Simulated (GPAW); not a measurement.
**Ga2O3 (R-3c): changed settings of a GW run in GPAW**

A base run on Ga2O3 (R-3c), then changed inputs.

Method: PBE and many-body steps on it, plane waves, in GPAW 26.7.0.

**1. Set-up**

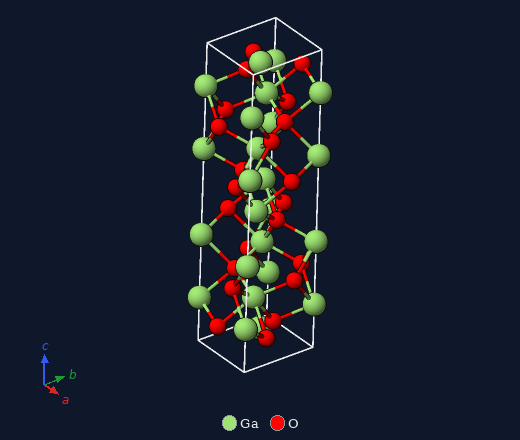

Start, viewed slightly off an axis; gallium green, oxygen red. This picture shows the conventional cell, with its axes. Some periodic images of atoms are drawn too.

Coordinates:

```cif
data_structure
_symmetry_space_group_name_H-M 'P 1'
_symmetry_Int_Tables_number 1
_cell_length_a 5.3317
_cell_length_b 5.3317
_cell_length_c 5.3317
_cell_angle_alpha 55.894
_cell_angle_beta 55.894
_cell_angle_gamma 55.894
_cell_volume 96.97
loop_
_atom_site_label
_atom_site_type_symbol
_atom_site_fract_x
_atom_site_fract_y
_atom_site_fract_z
_atom_site_occupancy
Ga1 Ga 0.85559 0.85559 0.85559 1
Ga2 Ga 0.64441 0.64441 0.64441 1
Ga3 Ga 0.14441 0.14441 0.14441 1
Ga4 Ga 0.35559 0.35559 0.35559 1
O5 O 0.75000 0.44683 0.05317 1
O6 O 0.44683 0.05317 0.75000 1
O7 O 0.05317 0.75000 0.44683 1
O8 O 0.25000 0.55317 0.94683 1
O9 O 0.94683 0.25000 0.55317 1
O10 O 0.55317 0.94683 0.25000 1
```

The cell and positions are those that the Materials Project relaxed with its own functionals (PBE, PBE+U or r2SCAN), kept fixed. This is not the form that Ga2O3 usually takes at ambient conditions.

**2. Base**

This step: GPAW 26.7.0; G0W0 on PBE, plane waves, PAW.

Now the one-shot GW correction: screening in the RPA, then the self-energy of the levels asked for.

Contents of run.py:

```python
import json
import numpy as np
from gpaw.mpi import world
from gpaw.response.g0w0 import G0W0

gw = G0W0('full.gpw',
    filename='gw',
    kpts=[0, 2],
    bands=(22, 26),
    ecut=48,
    nbands=73,
    integrate_gamma='WS',
    ppa=True)
gw.calculate()
res = {mode: {k: v for k, v in r.items() if k != 'sigma_eskwn'}
       for mode, r in gw.all_results.items()}

if world.rank == 0:
    with open('result.json', 'w') as f:
        json.dump(res, f, default=lambda x: x.tolist())
```

Command:

```
$ mpirun -n 4 gpaw python run.py
```

Numbers of over 12 decimals in the logs are rounded to 6 here.

The program printed:

```text
Using integrator: PointIntegrator
FrequencyGridDescriptor(from 0.000+0.000j to 0.000+27.211j eV, 2 points)
Nonperiodic BCs:  [False False False]
Using integrator: PointIntegrator
FrequencyGridDescriptor(from 0.000+0.000j to 0.000+27.211j eV, 2 points)
Nonperiodic BCs:  [False False False]
  ___  _ _ _
 |   || | | |
 | | || | | |
 |__ ||_____|
 |___|

BZ k-points: Symmetries present (total): 6

  [... matrices ...]
64 k-points: 4 x 4 x 4 Monkhorst-Pack grid + [1/8,1/8,1/8]
14 k-points in the irreducible part of the Brillouin zone
       k-points in crystal coordinates                weights
   0:     0.00000000    0.00000000    0.00000000          1/64
   1:     0.25000000    0.00000000   -0.25000000          6/64
   2:     0.25000000    0.00000000    0.00000000          6/64
   3:     0.25000000    0.25000000   -0.25000000          6/64
   4:     0.25000000    0.25000000    0.00000000          6/64
   5:     0.25000000    0.25000000    0.25000000          2/64
   6:     0.50000000    0.00000000    0.00000000          3/64
   7:     0.50000000    0.00000000    0.25000000          6/64
   8:     0.50000000    0.25000000   -0.25000000          6/64
   9:     0.50000000    0.25000000    0.00000000          6/64
          ...
  13:     0.50000000    0.50000000    0.50000000          1/64

Distributing spins, k-points and bands (1 x 2 x 4) over 4 processes
Number of blocks: 1

Quasi particle states:
k-points (IBZ indices): [0, 2]
Band range: (22, 26)
  [... matrices ...]
Computational parameters:
Plane wave cut-off: 48 eV
Number of bands: 73
Coulomb cutoff: None
Broadening: 0.1 eV

fxc modes: GW
Kernel: RPA
Using Godby-Needs plasmon-pole approximation:
  Fitting energy: i*E0, E0 = 1.000 Hartree
Summing all q:

Calculating screened Coulomb potential
No Coulomb truncation
FrequencyGridDescriptor(from 0.000+0.000j to 0.000+27.211j eV, 2 points)
Removing empty qpoint cache files...

Calculating chi0 body with:
    Ground state adapter containing:
    Number of spins: 1
    Number of kpoints: 64
    Number of irreducible kpoints: 14
    Number of completely occupied states: 24
    Number of partially occupied states: 24
    Occupied states memory: 12.0 M / cpu

    Linear response parametrization:
    q_c: [0.0, 0.0, 0.0]
    Number of frequency points: 2
    Planewave cutoff: 48.0
    Number of bands: 73
    Number of planewaves: 65
    Broadening (eta): 1e-06
    comm.size: 4
    kncomm.size: 4
    blockcomm.size: 1

    Memory estimate of potentially large arrays:
        chi0_wGG: 0.128937 M / cpu
Integrating chi0 body.

Symmetries of q_c:
    Direct symmetries (Uq -> q): 6
    Indirect symmetries (TUq -> q): 0
In total 6 allowed symmetries.

  [... matrices ...]
14 groups of equivalent kpoints. 78.125% reduction.

Integral kind: response function
Integrating chi0 head and wings.

Symmetries of q_c:
    Direct symmetries (Uq -> q): 6
    Indirect symmetries (TUq -> q): 0
In total 6 allowed symmetries.

  [... matrices ...]
14 groups of equivalent kpoints. 78.125% reduction.

Integral kind: response function wings

Calculating chi0 body with:
    Ground state adapter containing:
    Number of spins: 1
    Number of kpoints: 64
    Number of irreducible kpoints: 14
    Number of completely occupied states: 24
    Number of partially occupied states: 24
    Occupied states memory: 12.0 M / cpu

    Linear response parametrization:
[... the further q-points ...]

Results:
f:      Occupation numbers
eps:     KS-eigenvalues [eV]
vxc:     KS vxc [eV]
exx:     Exact exchange [eV]
sigma:   Self-energies [eV]
dsigma:  Self-energy derivatives
Z:       Renormalization factors
qp:      QP-energies [eV]

k-point 0 (0): (0.000, 0.000, 0.000)                GW
band       f     eps     vxc     exx   sigma  dsigma       Z      qp
                                                                   GW
  22   1.000   5.442 -21.251 -26.508   4.888  -0.262   0.792   5.149
  23   1.000   5.442 -21.251 -26.508   4.887  -0.262   0.792   5.149
  24   0.000   8.469 -17.975 -13.546  -2.589  -0.179   0.848  10.029
  25   0.000  12.337 -18.840 -13.105  -2.867  -0.200   0.833  14.726

k-point 1 (2): (0.250, 0.000, 0.000)                GW
band       f     eps     vxc     exx   sigma  dsigma       Z      qp
                                                                   GW
  22   1.000   5.486 -21.256 -26.616   4.929  -0.263   0.792   5.145
  23   1.000   5.623 -21.507 -26.861   4.927  -0.263   0.792   5.285
  24   0.000  10.056 -19.209 -14.668  -2.393  -0.196   0.836  11.851
  25   0.000  12.167 -18.493 -12.868  -2.878  -0.197   0.835  14.462
```

It took 2 min on 4 MPI ranks of Intel Xeon Platinum 8488C (Sapphire Rapids), shared host; peak memory 2.3 GiB.

This step gave:

```yaml
g0w0_gap_on_the_points_computed: 4.744 eV
least_direct_g0w0_gap_on_the_computed_points: 4.880 eV
z_at_the_valence_top: 0.7920
z_at_the_conduction_bottom: 0.8482
starting_gap_on_the_mesh: 2.845 eV
k_of_the_valence_top: 0.25, 0, 0
k_of_the_conduction_bottom: 0, 0, 0
```

The gap on the mesh goes from 2.85 eV to 4.74 eV, a correction of +1.90 eV.

**3. No empty band in the sums**

Edit run.py of step 2 so:

```diff
@@ -9,4 +9,4 @@
     bands=(22, 26),
-    ecut=48,
-    nbands=73,
+    ecut=64,
+    nbands=24,
     integrate_gamma='WS',
```

Command:

```
$ mpirun -n 4 gpaw python run.py
```

The program printed:

```text
Using integrator: PointIntegrator
FrequencyGridDescriptor(from 0.000+0.000j to 0.000+27.211j eV, 2 points)
Nonperiodic BCs:  [False False False]
Using integrator: PointIntegrator
FrequencyGridDescriptor(from 0.000+0.000j to 0.000+27.211j eV, 2 points)
Nonperiodic BCs:  [False False False]
  ___  _ _ _
 |   || | | |
 | | || | | |
 |__ ||_____|
 |___|

BZ k-points: Symmetries present (total): 6

  [... matrices ...]
64 k-points: 4 x 4 x 4 Monkhorst-Pack grid + [1/8,1/8,1/8]
14 k-points in the irreducible part of the Brillouin zone
       k-points in crystal coordinates                weights
   0:     0.00000000    0.00000000    0.00000000          1/64
   1:     0.25000000    0.00000000   -0.25000000          6/64
   2:     0.25000000    0.00000000    0.00000000          6/64
[...]
9:     0.50000000    0.25000000    0.00000000          6/64
          ...
  13:     0.50000000    0.50000000    0.50000000          1/64

Distributing spins, k-points and bands (1 x 2 x 4) over 4 processes
Number of blocks: 1

Quasi particle states:
k-points (IBZ indices): [0, 2]
Band range: (22, 26)
  [... matrices ...]
Computational parameters:
Plane wave cut-off: 64 eV
Number of bands: 24
Coulomb cutoff: None
Broadening: 0.1 eV

fxc modes: GW
Kernel: RPA
Using Godby-Needs plasmon-pole approximation:
  Fitting energy: i*E0, E0 = 1.000 Hartree
Summing all q:

Calculating screened Coulomb potential
No Coulomb truncation
FrequencyGridDescriptor(from 0.000+0.000j to 0.000+27.211j eV, 2 points)
Removing empty qpoint cache files...

Calculating chi0 body with:
    Ground state adapter containing:
    Number of spins: 1
    Number of kpoints: 64
    Number of irreducible kpoints: 14
    Number of completely occupied states: 24
    Number of partially occupied states: 24
[...]
Number of frequency points: 2
    Planewave cutoff: 64.0
    Number of bands: 24
    Number of planewaves: 119
    Broadening (eta): 1e-06
    comm.size: 4
    kncomm.size: 4
    blockcomm.size: 1

    Memory estimate of potentially large arrays:
        chi0_wGG: 0.432159 M / cpu
Integrating chi0 body.

Symmetries of q_c:
    Direct symmetries (Uq -> q): 6
    Indirect symmetries (TUq -> q): 0
In total 6 allowed symmetries.

  [... matrices ...]
14 groups of equivalent kpoints. 78.125% reduction.

Integral kind: response function
Integrating chi0 head and wings.

Symmetries of q_c:
    Direct symmetries (Uq -> q): 6
    Indirect symmetries (TUq -> q): 0
In total 6 allowed symmetries.

  [... matrices ...]
14 groups of equivalent kpoints. 78.125% reduction.

Integral kind: response function wings

Calculating chi0 body with:
    Ground state adapter containing:
    Number of spins: 1
    Number of kpoints: 64
    Number of irreducible kpoints: 14
    Number of completely occupied states: 24
    Number of partially occupied states: 24
    Occupied states memory: 12.0 M / cpu

    Linear response parametrization:
[... the further q-points ...]

Results:
f:      Occupation numbers
eps:     KS-eigenvalues [eV]
vxc:     KS vxc [eV]
exx:     Exact exchange [eV]
sigma:   Self-energies [eV]
dsigma:  Self-energy derivatives
Z:       Renormalization factors
qp:      QP-energies [eV]

k-point 0 (0): (0.000, 0.000, 0.000)                GW
band       f     eps     vxc     exx   sigma  dsigma       Z      qp
                                                                   GW
  22   1.000   5.442 -21.251 -26.508     nan     nan     nan     nan
  23   1.000   5.442 -21.251 -26.508     nan     nan     nan     nan
  24   0.000   8.469 -17.975 -13.546     nan     nan     nan     nan
[...]
k-point 1 (2): (0.250, 0.000, 0.000)                GW
band       f     eps     vxc     exx   sigma  dsigma       Z      qp
                                                                   GW
[...]
24   0.000  10.056 -19.209 -14.668     nan     nan     nan     nan
  25   0.000  12.167 -18.493 -12.868     nan     nan     nan     nan
```

Elapsed: 37 s, on 4 MPI ranks; peak memory 2.3 GiB.

The run ended normally, though the input holds a fault or crude settings.

The fault put into this input: no empty band in the sums.

**4. Side by side**

Times are wall times on 4 MPI ranks of Intel Xeon Platinum 8488C (Sapphire Rapids), shared host, good to a factor of about two.

| run | mesh | bands | screening cutoff (eV) | DFT gap (eV) | gap on the mesh (eV) | direct (eV) | time |
| --- | --- | --- | --- | --- | --- | --- | --- |
| base | 4×4×4 | 73 | 48 | 2.845 | 4.744 | 4.880 | 2 min |

**5. Summary of results**

| Quantity | Value |
| --- | --- |
| base | 4.744 eV |
| known limits | not at the basis limit; no spin-orbit coupling |

What this shows: Bands and cutoff are finite, so the gap is not at the basis limit. The miss can reach some tenths of an eV and take either sign; the mesh is an error of its own. These stock PAW sets were not made for GW; the filled d or f shell of Ga lies in the frozen core, which bears on start and correction. In the G0W0 run levels were corrected at 2 k points alone, so a gap called «on the mesh» is the least over those, and an edge elsewhere would be missed. The many-body steps are scalar-relativistic: spin-orbit coupling is not in them.

[Paths, hosts, dates, memory and timing lines, banners, echoed tables and standing remarks are left out of the program output.]

[Logs are printed without paths, hosts, clocks, repeated set-up lines and the standing remarks that a program may print on its own settings, such as how far it seeks lower states.]

[Runs of the session that timed out or met a known fault of the program may be left out.]

[Hosts, paths, dates, database ids (printed as entryN), source tags and the programs' standing remarks are cut or masked in the printed files.]
